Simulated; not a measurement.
# Collinear magnetic orders of CuPd (Skaergaardite)

A self-consistent run ends on one state, which hangs on the start. Several orders of CuPd (Skaergaardite) are therefore started and their energies compared.

Program: an electronic-structure code. Level of theory: PBEsol; plane-wave spin-polarised DFT, collinear, default PAW files, self-consistent single point. Results are calculated unless marked as measured.

The database entry behind the starting cell differs from later determinations by our own check (about 0.35 % long), so it need not match the best structure at ambient conditions.

### 1. Starting point

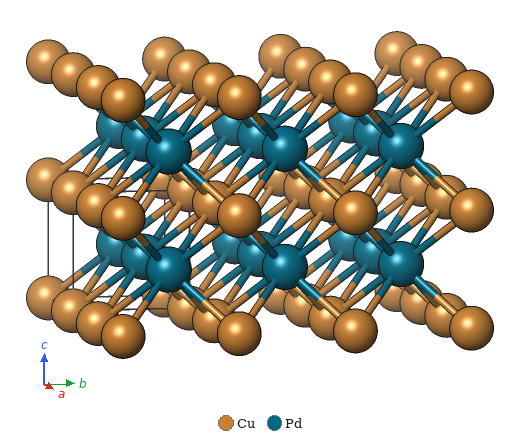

Start, viewed slightly off an axis; copper orange, palladium blue. 3×3×2 cells are drawn. Some periodic images of atoms are drawn too.

### 2. Run 1 (ferro ++)

A self-consistent run from these starting moments shows which magnetic state they lead to.

All moments start parallel, the simplest order.

Input file input.yaml:

```yaml
crystal:
  lattice:
    - [2.988, 0.0, 0.0]
    - [0.0, 2.988, 0.0]
    - [0.0, 0.0, 2.988]
  atoms:
    - { symbol: Cu, position: [0.0, 0.0, 0.0], spin: 0.5 }
    - { symbol: Pd, position: [0.5, 0.5, 0.5], spin: 0.6 }
magnetization:
  spin_polarized: true
kpoints:
  mp_grid: { grid: [12, 12, 12] }
hamiltonian:
  xc: pbesol
scf:
  occupations: { method: fermi_dirac, width: 0.1 }
checkpoint:
  write: ground.run
  compress: false
  write_wavefunctions: false
  write_every: 100000
```

Started as:

```sh
> dft run input.yaml --threads 4 --pin off --max-ram 8192MiB --backend cpu --events-out ev --progress --plain --runs-dir out
```

Numbers of over 12 decimals in the logs are rounded to 6 here.

The log of the run:

```text
Engine: dft, aarch64-unknown-linux-gnu
Pseudopotentials: kind: paw
Pseudopotential: Cu, paw, valence charge 19, recommended cutoff 420 eV (normal), Cu.paw
Pseudopotential: Pd, paw, valence charge 18, recommended cutoff 420 eV (normal), Pd.paw
Functional definition: PBEsol
  exchange = pbesol_x
  correlation = pbesol_c
Crystal: 2 atoms, lattice volume = 26.677 Å³
Basis set: ecut = 420 eV, 485 PW (Γ)
Bands: 24, of which v1, the nominal top of the filled ones, is band 19 counted from 1 (18 counted from 0)
Symmetry: 48 space group operations
Space group: Pm-3m (ITA 221), of the structure as read, at distance tolerance 3.0e-5 Å
Magnetic group: BNS 221.92 (UNI 1594), of the structure as read, at distance tolerance 3.0e-5 Å
k-points: 84 of 1728
Non-local potential: Cu, projectors of the file, l = 0: 3, l = 1: 2, l = 2: 3, l = 3: 1
Non-local potential: Pd, projectors of the file, l = 0: 2, l = 1: 2, l = 2: 2, l = 3: 1
PAW form: soft (Blöchl's): semilocal exchange-correlation on the pseudo side does not see the compensation charge
PAW frozen core: Cu, regenerated for the run's functional, and the local potential with it (the file was generated under x = pbe(κ = 0.804, μ = 0.219515), c = pbe(β = 0.066725))
PAW frozen core: Pd, regenerated for the run's functional, and the local potential with it (the file was generated under x = pbe(κ = 0.804, μ = 0.219515), c = pbe(β = 0.066725))
PAW one-centre angular grid: Cu, 590 points (default); XC on 64 Gauss nodes
PAW one-centre angular grid: Pd, 590 points (default); XC on 64 Gauss nodes
Initial density: superposition of atomic densities (chi_scale 0.1, normalization cell)
Starting moments: Σ|m| = 1.1 μB on 2 of 2 sites
Initial wavefunctions: pseudopotential atomic-orbital guess
Functional: x = pbesol(κ = 0.804, μ = 0.123457), c = pbesol(β = 0.046)
SCF iter   1: F=—  HF=-13497.834688 eV  |F-HF|=—  |Δ(HF+E_count)|=         —  Δρ=1.30e-1 (↑1.30e-1 ↓7.31e-2)  dr2=9.84e0  dr2_m=3.32e-1  M=0.379 μB ∫|m|=0.430 μB  β_m=0.30  ethr=3.10e-3  ⟨swp⟩=5.2  Hψ=15379  notcnv=0
preconditioner: auto → none  [metal: Δε(μ)=0.034 eV  Ē_g=11.226 eV  σ=0.100 eV  W_gap=0.09  n_scr=6 (ndim 8)  ℏωp=32.9 eV  f_vac=0.000  D(μ)=2.01/eV (n_scr^D=26)  sad-step TF]
SCF iter   2: F=—  HF=-13496.193433 eV  |F-HF|=—  |Δ(HF+E_count)|=    1.64e0  Δρ=7.14e-2 (↑7.14e-2 ↓3.39e-2)  dr2=2.54e0  dr2_m=2.25e-1  M=0.282 μB ∫|m|=0.338 μB  β_m=0.30  ethr=3.10e-3  ⟨swp⟩=2.2  Hψ=8066  notcnv=0  defer=95
SCF iter   3: F=—  HF=-13495.737302 eV  |F-HF|=—  |Δ(HF+E_count)|=   4.56e-1  Δρ=4.68e-2 (↑4.68e-2 ↓3.41e-2)  dr2=8.99e-1  dr2_m=1.46e-1  M=0.172 μB ∫|m|=0.232 μB  β_m=0.30  ethr=3.10e-3  ⟨swp⟩=2.0  Hψ=6864  notcnv=0  defer=104
SCF iter   4: F=—  HF=-13495.657990 eV  |F-HF|=—  |Δ(HF+E_count)|=   7.93e-2  Δρ=2.57e-2 (↑2.57e-2 ↓2.21e-2)  dr2=9.46e-2  dr2_m=1.02e-1  M=0.137 μB ∫|m|=0.189 μB  β_m=0.30  ethr=2.43e-3  ⟨swp⟩=2.0  Hψ=5621  notcnv=0  defer=112
SCF iter   5: F=—  HF=-13495.637373 eV  |F-HF|=—  |Δ(HF+E_count)|=   2.06e-2  Δρ=1.83e-2 (↑1.58e-2 ↓1.83e-2)  dr2=2.13e-2  dr2_m=6.70e-2  M=0.110 μB ∫|m|=0.156 μB  β_m=0.30  ethr=2.56e-4  ⟨swp⟩=2.0  Hψ=7497  notcnv=0  defer=117
SCF iter   6: F=—  HF=-13495.642691 eV  |F-HF|=—  |Δ(HF+E_count)|=   5.32e-3  Δρ=1.63e-2 (↑1.04e-2 ↓1.63e-2)  dr2=1.08e-2  dr2_m=4.19e-2  M=0.088 μB ∫|m|=0.127 μB  β_m=0.30  ethr=5.76e-5  ⟨swp⟩=1.6  Hψ=4823  notcnv=0  defer=117
SCF iter   7: F=—  HF=-13495.648027 eV  |F-HF|=—  |Δ(HF+E_count)|=   5.34e-3  Δρ=1.11e-2 (↑9.52e-3 ↓1.11e-2)  dr2=6.45e-4  dr2_m=2.59e-2  M=0.072 μB ∫|m|=0.105 μB  β_m=0.30  ethr=2.91e-5  ⟨swp⟩=1.0  Hψ=4051  notcnv=0  defer=117
Mixer restart at iter 7: flushing history
spin-set hold released at iteration 7 (site moments contracting): the magnetisation degrees of freedom join the quasi-Newton model from the next iteration; the mixer history was flushed
SCF iter   8: F=—  HF=-13495.650150 eV  |F-HF|=—  |Δ(HF+E_count)|=   2.12e-3  Δρ=8.17e-3 (↑8.17e-3 ↓8.17e-3)  dr2=2.28e-4  dr2_m=1.63e-2  M=0.059 μB ∫|m|=0.087 μB  β_m=0.65  ethr=1.74e-6  ⟨swp⟩=2.1  Hψ=5173  notcnv=0  defer=117
SCF iter   9: F=—  HF=-13495.680333 eV  |F-HF|=—  |Δ(HF+E_count)|=   3.02e-2  Δρ=1.61e-2 (↑1.33e-2 ↓1.61e-2)  dr2=1.90e-1  dr2_m=9.66e-4  M=0.013 μB ∫|m|=0.024 μB  β_m=0.31  ethr=6.17e-7  ⟨swp⟩=3.0  Hψ=9502  notcnv=0  defer=117  recentre
SCF iter  10: F=—  HF=-13495.653576 eV  |F-HF|=—  |Δ(HF+E_count)|=   2.68e-2  Δρ=2.19e-3 (↑2.19e-3 ↓2.12e-3)  dr2=3.83e-5  dr2_m=1.13e-3  M=0.016 μB ∫|m|=0.028 μB  β_m=0.53  ethr=6.17e-7  ⟨swp⟩=3.0  Hψ=10007  notcnv=0  defer=122
SCF iter  11: F=—  HF=-13495.653857 eV  |F-HF|=—  |Δ(HF+E_count)|=   2.81e-4  Δρ=4.95e-4 (↑4.95e-4 ↓2.14e-4)  dr2=4.67e-5  dr2_m=1.64e-5  M=0.001 μB ∫|m|=0.005 μB  β_m=0.74  ethr=1.04e-7  ⟨swp⟩=2.1  Hψ=6652  notcnv=0  defer=122
SCF iter  12: F=—  HF=-13495.653903 eV  |F-HF|=—  |Δ(HF+E_count)|=   4.65e-5  Δρ=3.42e-4 (↑3.31e-4 ↓3.42e-4)  dr2=1.19e-4  dr2_m=1.40e-6  M=0.000 μB ∫|m|=0.001 μB  β_m=0.55  ethr=1.04e-7  ⟨swp⟩=2.0  Hψ=6819  notcnv=0  defer=122
SCF iter  13: F=—  HF=-13495.653876 eV  |F-HF|=—  |Δ(HF+E_count)|=   2.71e-5  Δρ=3.67e-5 (↑3.67e-5 ↓2.18e-5)  dr2=8.79e-8  dr2_m=1.96e-7  M=-0.000 μB ∫|m|=0.000 μB  β_m=0.77  ethr=2.70e-10  ⟨swp⟩=2.1  Hψ=13679  notcnv=0
SCF iter  14: F=—  HF=-13495.653876 eV  |F-HF|=—  |Δ(HF+E_count)|=   9.04e-8  Δρ=1.06e-5 (↑5.71e-6 ↓1.06e-5)  dr2=3.26e-8  dr2_m=6.23e-9  M=-0.000 μB ∫|m|=0.000 μB  β_m=0.89  ethr=2.38e-10  ⟨swp⟩=2.0  Hψ=7572  notcnv=0
SCF iter  15: F=-13495.653876 eV  HF=-13495.653876 eV  |F-HF|=1.64e-11  |Δ(HF+E_count)|=   6.28e-9  Δρ=4.74e-7 (↑4.74e-7 ↓2.54e-7)  dr2=2.30e-11  dr2_m=1.79e-11  M=-0.000 μB ∫|m|=0.000 μB  ethr=8.80e-11  ⟨swp⟩=2.1  Hψ=7841  notcnv=0
SCF 1 converged in 15 iterations: F = -13495.653876 eV  dr2 = 2.30e-11
  greatest PAW one-centre occupation: 1.000 electrons in one spin orbital (limit 2), on the Cu atom at site 0 (counted from 0), in its partial waves of l = 0
WARN: the starting moments were not kept: the SCF closed with an absolute magnetisation of 2.9e-6 μB, where they sum to 1.1 μB in size (2 sites). That is at most 0.1 of that sum. Measured as dr2_m measures the in/out step, that magnetisation stands 1.5e-12 eV from none, at or under the dr2_threshold of 1.0e-7 eV: it is no larger than a step whose dr2_m would equal this threshold. The system may hold no moment; this S [...]
SCF converged after 15 iterations
Magnetization: -0.0000 μB (18.5000 up, 18.5000 down)
Absolute magnetization: 0.0000 μB (∫|ρ↑−ρ↓|, with the PAW one-centre terms)
Spin contamination: 0.0000 ħ² per cell (⟨S²⟩ above its minimum at these occupations)
Per-site moments (μB) at R_I (Å): [(-4.5303700361469114e-7, 1.067420), (3.0294050176599053e-7, 1.067420)]
Free energy (F): -13495.653876 eV
Harris-Foulkes:  -13495.653876 eV  (|F-HF|=1.64e-11)
Internal energy: -13495.606254 eV  (E = F + TS)
E sigma→0 (E₀):  -13495.630065 eV
Entropy (-TS):   -0.047623 eV (-23.811 meV/atom)
Fermi energy:    17.849303 eV
--- Per-component energies (eV) ---
  E_band       = -490.952944
  E_kinetic    = 813.926487
  E_local      = -5887.760611  (includes V_loc(G=0)·N_el)
  E_nonlocal   = 612.622904
  E_hartree    = 2539.073848
  E_xc         = -256.465643
  E_vxc        = -326.242487  (∫ρ·V_xc dr)
  E_paw        = -5312.665105  (= ΣΔE_a)
  E_vpaw       = -781.647494  (= ΣTr[D̂ρ^β])
  E_aug_tail   = 0.000425  (compensation charges beyond the density's cutoff)
  E_ewald      = -6004.847285
  E_core_change = 0.508726  (= ΣΔE_core)
  E_smearing   = -0.047623  (= −TS)
  E_closure    = 0.000000  (closes the sum)
  Σ components = -13495.653876   (vs F -13495.653876, Δ=0.00e0)
```

Run time: 1.8 s. Hardware: 4 threads of Arm Neoverse V2, shared host; peak memory 0.35 GiB; 6.5 s of CPU time.

The site moment vanishes on all atoms.

The run ends non-magnetic by the rule used here (no moment over 0.15 μB; the largest is 0.000).

### 3. Run 2 (ferri +−)

Now an order with opposed moments, at the same cutoff and smearing.

input.yaml, as its differences from that of step 2:

```diff
@@ -7,3 +7,3 @@
     - { symbol: Cu, position: [0.0, 0.0, 0.0], spin: 0.5 }
-    - { symbol: Pd, position: [0.5, 0.5, 0.5], spin: 0.6 }
+    - { symbol: Pd, position: [0.5, 0.5, 0.5], spin: -0.6 }
 magnetization:
```

The log of the run:

```text
[...]
Crystal: 2 atoms, lattice volume = 26.677 Å³
Basis set: ecut = 420 eV, 485 PW (Γ)
Bands: 24, of which v1, the nominal top of the filled ones, is band 19 counted from 1 (18 counted from 0)
[... 1 set-up line as in the run before ...]
[...]
k-points: 84 of 1728
[...]
Starting moments: Σ|m| = 1.1 μB on 2 of 2 sites
[...]
SCF iter   1: F=—  HF=-13497.820495 eV  |F-HF|=—  |Δ(HF+E_count)|=         —  Δρ=1.14e-1 (↑1.14e-1 ↓1.02e-1)  dr2=9.83e0  dr2_m=4.92e-1  M=-0.133 μB ∫|m|=0.294 μB  β_m=0.30  ethr=3.10e-3  ⟨swp⟩=5.2  Hψ=15656  notcnv=0
[...]
SCF iter  16: F=-13495.653876 eV  HF=-13495.653876 eV  |F-HF|=7.28e-12  |Δ(HF+E_count)|=  6.55e-11  Δρ=2.60e-7 (↑2.60e-7 ↓1.13e-7)  dr2=1.26e-11  dr2_m=5.58e-12  M=0.000 μB ∫|m|=0.000 μB  ethr=1.00e-12  ⟨swp⟩=2.1  Hψ=7858  notcnv=0
SCF 1 converged in 16 iterations: F = -13495.653876 eV  dr2 = 1.26e-11
[...]
SCF converged after 16 iterations
Magnetization: 0.0000 μB (18.5000 up, 18.5000 down)
Absolute magnetization: 0.0000 μB (∫|ρ↑−ρ↓|, with the PAW one-centre terms)
[...]
Per-site moments (μB) at R_I (Å): [(4.105612433707351e-7, 1.067420), (1.1017616571663693e-6, 1.067420)]
Free energy (F): -13495.653876 eV
[...]
Internal energy: -13495.606254 eV  (E = F + TS)
E sigma→0 (E₀):  -13495.630065 eV
Entropy (-TS):   -0.047623 eV (-23.811 meV/atom)
Fermi energy:    17.849302 eV
[...]
```

It took 2.1 s on 4 threads; peak memory 0.35 GiB; 6.8 s of CPU time.

The site moment vanishes on all atoms.

The run ends non-magnetic by the rule used here (no moment over 0.15 μB; the largest is 0.000).

### 4. Run 3 (antiferro q=(0,1/2,1/2) +−+−)

Wavevectors q are in fractions of the reciprocal vectors of the first cell as typed.

This order needs a doubled cell of 4 atoms.

input.yaml, the sections that differ from step 3:

```yaml
crystal:
  lattice:
    - [2.988, 0.0, 0.0]
    - [0.0, 5.976, 0.0]
    - [0.0, 2.988, 2.988]
  atoms:
    - { symbol: Cu, position: [0.0, 0.0, 0.0], spin: 0.5 }
    - { symbol: Cu, position: [0.0, 0.5, 0.0], spin: -0.5 }
    - { symbol: Pd, position: [0.5, 0.0, 0.5], spin: 0.6 }
    - { symbol: Pd, position: [0.5, 0.5, 0.5], spin: -0.6 }
kpoints:
  mp_grid: { grid: [12, 6, 12] }
# magnetization, hamiltonian, scf, checkpoint: as in step 3
```

The log of the run:

```text
[...]
Crystal: 4 atoms, lattice volume = 53.355 Å³
Basis set: ecut = 420 eV, 1021 PW (Γ)
Bands: 46, of which v1, the nominal top of the filled ones, is band 37 counted from 1 (36 counted from 0)
Symmetry: 8 space group operations
[...]
k-points: 175 of 864
[...]
Starting moments: Σ|m| = 2.2 μB on 4 of 4 sites
[...]
Per-site moments (μB) at R_I (Å): [(-1.574248533828825e-8, 1.067420), (1.574248533828825e-8, 1.067420), (-7.428271181913167e-7, 1.067420), (7.428271181913167e-7, 1.067420)]
Free energy (F): -26991.307754 eV
[...]
Internal energy: -26991.212509 eV  (E = F + TS)
E sigma→0 (E₀):  -26991.260132 eV
Entropy (-TS):   -0.095245 eV (-23.811 meV/atom)
Fermi energy:    17.849302 eV
[...]
[key lines of the parts left out:]
SCF converged after 16 iterations
Magnetization: 0.0000 μB (37.0000 up, 37.0000 down)
```

Elapsed: 7.2 s, on 4 threads; peak memory 0.73 GiB.

The site moment vanishes on all atoms.

The run ends non-magnetic by the rule used here (no moment over 0.15 μB; the largest is 0.000).

### 5. Order 4, typed as antiferro q=(1/2,1/2,1/2) +−+−

A self-consistent run from these starting moments shows which magnetic state they lead to.

This order needs a doubled cell of 4 atoms.

This run holds the same structure in another cell (a 2.988 → 5.976 Å, b 5.976 → 4.226 Å, α 45.0 → 60.0°, β 90.0 → 45.0°, γ 90.0 → 45.0°).

input.yaml, the sections that differ from step 4:

```yaml
crystal:
  lattice:
    - [5.976, 0.0, 0.0]
    - [2.988, 2.988, 0.0]
    - [2.988, 0.0, 2.988]
  atoms:
    - { symbol: Cu, position: [0.0, 0.0, 0.0], spin: 0.5 }
    - { symbol: Cu, position: [0.5, 0.0, 0.0], spin: -0.5 }
    - { symbol: Pd, position: [0.75, 0.5, 0.5], spin: 0.6 }
    - { symbol: Pd, position: [0.25, 0.5, 0.5], spin: -0.6 }
kpoints:
  mp_grid: { grid: [6, 12, 12] }
# magnetization, hamiltonian, scf, checkpoint: as in step 4
```

The log of the run:

```text
[...]
Crystal: 4 atoms, lattice volume = 53.355 Å³
Basis set: ecut = 420 eV, 1037 PW (Γ)
Bands: 46, of which v1, the nominal top of the filled ones, is band 37 counted from 1 (36 counted from 0)
Symmetry: 24 space group operations
[...]
k-points: 44 of 864 (time reversal used)
[...]
Starting moments: Σ|m| = 2.2 μB on 4 of 4 sites
[...]
Per-site moments (μB) at R_I (Å): [(-4.119489112828414e-9, 1.067420), (4.119489112828455e-9, 1.067420), (-2.6043956995854006e-7, 1.067420), (2.6043956995854006e-7, 1.067420)]
Free energy (F): -26991.307755 eV
[...]
Internal energy: -26991.212510 eV  (E = F + TS)
E sigma→0 (E₀):  -26991.260133 eV
Entropy (-TS):   -0.095245 eV (-23.811 meV/atom)
Fermi energy:    17.849302 eV
[...]
[key lines of the parts left out:]
SCF converged after 16 iterations
Magnetization: 0.0000 μB (37.0000 up, 37.0000 down)
```

Elapsed: 3.6 s, on 4 threads; peak memory 0.42 GiB; 13 s of CPU time.

The run ends non-magnetic by the rule used here (no moment over 0.15 μB; the largest is 0.000).

### 6. Summary of results

```json
{
  "lowest state found": "non-magnetic",
  "starts that kept a moment": "0 of 4"
}
```

What this shows: None of the 4 starts keeps a moment, so these runs find no magnetism at this level; orders in larger cells may still exist. The runs' energies spread over under 0.001 meV an atom.

To bear in mind: Only free energies at a smearing of 0.1 eV are compared; with states at the Fermi level the differences shift at zero width. Only 1 distinct collinear end states were compared; further patterns, canted and longer-period orders are not in the ranking. The cell is a database entry; whether it is the phase that this substance takes at low temperature was not checked, so the results belong to this structure alone.

[Logs and program files are shortened in this print: banners, set-up blocks, solver, clock and traceback lines can be left out without a mark of their own.]

[Logs are printed without paths, hosts, clocks, repeated set-up lines and the standing remarks that a program may print on its own settings, such as how far it seeks lower states.]

[Hosts, paths, dates, database ids (printed as entryN), source tags and the programs' standing remarks are cut or masked in the printed files.]

[Where a cell is said to come from a database of computed structures, the database is the Materials Project.]
